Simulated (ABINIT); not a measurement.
**Optical-spectrum calculation, with input and output: K (part 1 of 2)**

System: K (1 atom in the cell).
Method: Kohn-Sham DFT of a periodic cell, LDA-PZ, PseudoDojo NC SR LDA v0.4 stringent, no spin polarisation (ABINIT 10.8.3).

The structure derives from a Materials Project entry.

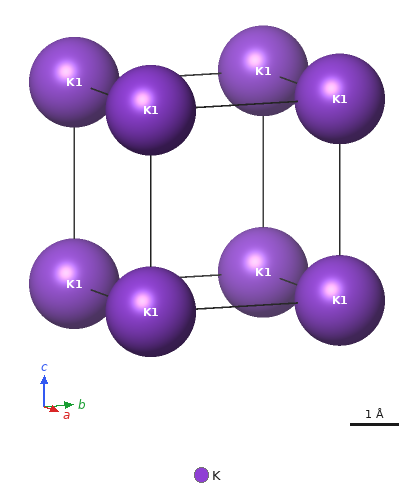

**Figure 1.** The structure (spheres-only view of the cell of the calculation, seen slightly off an axis; atoms are numbered from 1 in the order of the input). An atom can appear more than once, as a periodic image.

Input
```
# Datasets
ndtset 3

# Pseudopotentials
pp_dirpath "./"
pseudos "K.upf"

# Structure
acell 3*1.0
rprim
     8.1455501129     0.0000000000     0.0000000000
     0.0000000000     8.1455501129     0.0000000000
     0.0000000000     0.0000000000     8.1455501129
ntypat 1
znucl 19
natom 1
typat 1
xred
            0.0            0.0            0.0

# Plane-wave basis
ecut 41.6

# k points
ngkpt 10 10 10
nshiftk 1
shiftk 0.5 0.5 0.5
istwfk *1

# Exchange and correlation
ixc 2

# Bands and occupations
occopt 6
tsmear 0.136 eV

# SCF cycle
nstep 80
diemac 1.0
npulayit 12

# Output
iomode 3
prteig 0
prtebands 0

# Dataset 1: ground state
nband1 9
tolvrs1 1.0e-12
prtden1 1
prtwf1 0
kptopt1 1

# Dataset 2: empty bands at fixed density
iscf2 -3
getden2 1
nband2 20
nbdbuf2 4
tolwfr2 1.0e-12
nstep2 120
prtden2 0
kptopt2 1

# Dataset 3: wave functions and velocity matrix elements in the full zone
optdriver3 8
wfk_task3 "wfk_optics_fullbz"
getwfk3 2
nband3 16
kptopt3 1
prtevk3 1
inclvkb3 2
```

File optic.abi
```
&FILES
 ddkfile_1 = 'runo_DS3_1_EVK.nc',
 ddkfile_2 = 'runo_DS3_2_EVK.nc',
 ddkfile_3 = 'runo_DS3_3_EVK.nc',
 wfkfile = 'runo_DS3_WFK.nc'
/
&PARAMETERS
 broadening = 0.003675,
 domega = 0.002,
 maxomega = 0.8,
 scissor = 0.000000,
 tolerance = 0.002
/
&COMPUTATIONS
 num_lin_comp = 1,
 lin_comp = 11,
 num_nonlin_comp = 0
/
```

Launched with:
```bash
abinit run.abi > log 2>&1
optic optic.abi > optic.log 2>&1
```

Log
```
.Version 10.8.3 of ABINIT
 DATASET    1 : space group Pm -3 m (#221); Bravais cP (primitive cubic)
================================================================================
 Values of the parameters that define the memory need for DATASET  1.
     intxc =       0    ionmov =       0      iscf =       7    lmnmax =       6
     lnmax =       6     mgfft =      48  mpssoang =       3    mqgrid =    3001
     natom =       1  nloc_mem =       1    nspden =       1   nspinor =       1
    nsppol =       1      nsym =      48    n1xccc =    2501    ntypat =       1
    occopt =       6   xclevel =       1
       mpw =        6948          nfft =      110592          nkpt =          35
================================================================================
================================================================================

 DATASET    2 : space group Pm -3 m (#221); Bravais cP (primitive cubic)
================================================================================
 Values of the parameters that define the memory need for DATASET  2.
     intxc =       0    ionmov =       0      iscf =      -3    lmnmax =       6
     lnmax =       6     mgfft =      48  mpssoang =       3    mqgrid =    3001
     natom =       1  nloc_mem =       1    nspden =       1   nspinor =       1
    nsppol =       1      nsym =      48    n1xccc =    2501    ntypat =       1
    occopt =       6   xclevel =       1
       mpw =        6948          nfft =      110592          nkpt =          35
================================================================================
================================================================================

 DATASET    3 : space group Pm -3 m (#221); Bravais cP (primitive cubic)
================================================================================
 Values of the parameters that define the memory need for DATASET  3.
     intxc =       0    ionmov =       0      iscf =       7    lmnmax =       6
     lnmax =       6     mgfft =      48  mpssoang =       3    mqgrid =    3001
     natom =       1  nloc_mem =       1    nspden =       1   nspinor =       1
    nsppol =       1      nsym =      48    n1xccc =    2501    ntypat =       1
    occopt =       6   xclevel =       1
       mpw =        6948          nfft =      110592          nkpt =          35
================================================================================
================================================================================

--------------------------------------------------------------------------------
------------- Echo of variables that govern the present computation ------------
--------------------------------------------------------------------------------
 -outvars: echo values of preprocessed input variables --------
            acell      1.0000000000E+00  1.0000000000E+00  1.0000000000E+00 Bohr
              amu      3.90983000E+01
           diemac      1.00000000E+00
             ecut      4.16000000E+01 Hartree
           getden1          0
           getden2          1
           getden3          0
           getwfk1          0
           getwfk2          0
           getwfk3          2
             iscf1          7
             iscf2         -3
             iscf3          7
              ixc           2
           jdtset        1    2    3
         kptrlatt       10    0    0      0   10    0      0    0   10
          kptrlen      8.14555011E+01
            natom           1
            nband1          9
            nband2         20
            nband3         16
           nbdbuf1          0
           nbdbuf2          4
           nbdbuf3          0
           ndtset           3
            ngfft          48      48      48
             nkpt          35
         npulayit          12
            nstep1         80
            nstep2        120
            nstep3         80
             nsym          48
           ntypat           1
           occopt           6
        optdriver1          0
        optdriver2          0
        optdriver3          8
           prtden1          1
           prtden2          0
           prtden3          1
        prtebands           0
           prteig           0
           prtevk1          0
           prtevk2          0
           prtevk3          1
            prtwf1          0
            prtwf2          1
            prtwf3          1
            rprim      8.1455501129E+00  0.0000000000E+00  0.0000000000E+00
                       0.0000000000E+00  8.1455501129E+00  0.0000000000E+00
                       0.0000000000E+00  0.0000000000E+00  8.1455501129E+00
           shiftk      5.00000000E-01  5.00000000E-01  5.00000000E-01
          spgroup         221
           tolvrs1     1.00000000E-12
           tolvrs2     0.00000000E+00
           tolvrs3     0.00000000E+00
           tolwfr1     0.00000000E+00
           tolwfr2     1.00000000E-12
           tolwfr3     0.00000000E+00
           tsmear      4.99790782E-03 Hartree
            typat      1
         wfk_task1          0
         wfk_task2          0
         wfk_task3          7
            znucl       19.00000

================================================================================

 chkinp: Checking input parameters for consistency, jdtset=   1.

 chkinp: Checking input parameters for consistency, jdtset=   2.

 chkinp: Checking input parameters for consistency, jdtset=   3.

================================================================================
== DATASET  1 ==================================================================

--- !DatasetInfo
iteration_state: {dtset: 1, }
dimensions: {natom: 1, nkpt: 35, mband: 9, nsppol: 1, nspinor: 1, nspden: 1, mpw: 6948, }
cutoff_energies: {ecut:  41.6, pawecutdg:  -1.0, }
electrons: {nelect:   9.00000000E+00, charge:   0.00000000E+00, occopt:   6.00000000E+00, tsmear:   4.99790782E-03, }
meta: {optdriver: 0, ionmov: 0, optcell: 0, iscf: 7, paral_kgb: 0, }
...

 Exchange-correlation functional for the present dataset will be:
  LDA: Perdew-Zunger-Ceperley-Alder - ixc=2
  J.P.Perdew and A.Zunger, PRB 23, 5048 (1981)

 Real(R)+Recip(G) space primitive vectors, cartesian coordinates (Bohr,Bohr^-1):
 R(1)=  8.1455501  0.0000000  0.0000000  G(1)=  0.1227664  0.0000000  0.0000000
 R(2)=  0.0000000  8.1455501  0.0000000  G(2)=  0.0000000  0.1227664  0.0000000
 R(3)=  0.0000000  0.0000000  8.1455501  G(3)=  0.0000000  0.0000000  0.1227664
 Unit cell volume ucvol=  5.4045714E+02 bohr^3
 Angles (23,13,12)=  9.00000000E+01  9.00000000E+01  9.00000000E+01 degrees

 getcut: wavevector=  0.0000  0.0000  0.0000  ngfft=  48  48  48
         ecut(hartree)=     41.600   => boxcut(ratio)=   2.02959

--- Pseudopotential description ------------------------------------------------
- pspini: atom type   1  psp file is ./K.upf
  19.00000   9.00000  180309                  znucl, zion, pspdat
12 -1012 2 -1 2170                            pspcod,pspxc,lmax,lloc,mmax
     nproj     2     2     2

   7.39566781E+01                                ecore*ucvol(ha*bohr**3)
--------------------------------------------------------------------------------

================================================================================

--- !BeginCycle
iteration_state: {dtset: 1, }
solver: {iscf: 7, nstep: 80, nline: 4, wfoptalg: 0, }
tolerances: {tolvrs: 1.00E-12, }
...

     iter   Etot(hartree)      deltaE(h)  residm     vres2
 ETOT  1  -29.906163484878    -2.991E+01 3.708E-02 4.810E-01
 ETOT  2  -29.913570552219    -7.407E-03 4.531E-03 2.616E-02
 ETOT  3  -29.913573195975    -2.644E-06 9.875E-04 2.808E-02
 ETOT  4  -29.913577478120    -4.282E-06 1.173E-03 4.151E-04
 ETOT  5  -29.913577550679    -7.256E-08 2.334E-04 2.631E-06
 ETOT  6  -29.913577551293    -6.147E-10 3.521E-04 1.383E-08
 ETOT  7  -29.913577551299    -5.340E-12 1.477E-04 1.268E-10
 ETOT  8  -29.913577551300    -1.073E-12 2.513E-04 8.705E-13

 At SCF step    8       vres2   =  8.71E-13 < tolvrs=  1.00E-12 =>converged.

 Cartesian components of stress tensor (hartree/bohr^3)
  sigma(1 1)=  1.37513465E-05  sigma(3 2)=  0.00000000E+00
  sigma(2 2)=  1.37513465E-05  sigma(3 1)=  0.00000000E+00
  sigma(3 3)=  1.37513465E-05  sigma(2 1)=  0.00000000E+00
```

Run time: a run of the ABINIT calculation behind this took 6.3 min (wall time) on one thread of Intel Xeon Platinum 8259CL (Skylake/Cascade Lake). The host was shared with other jobs.
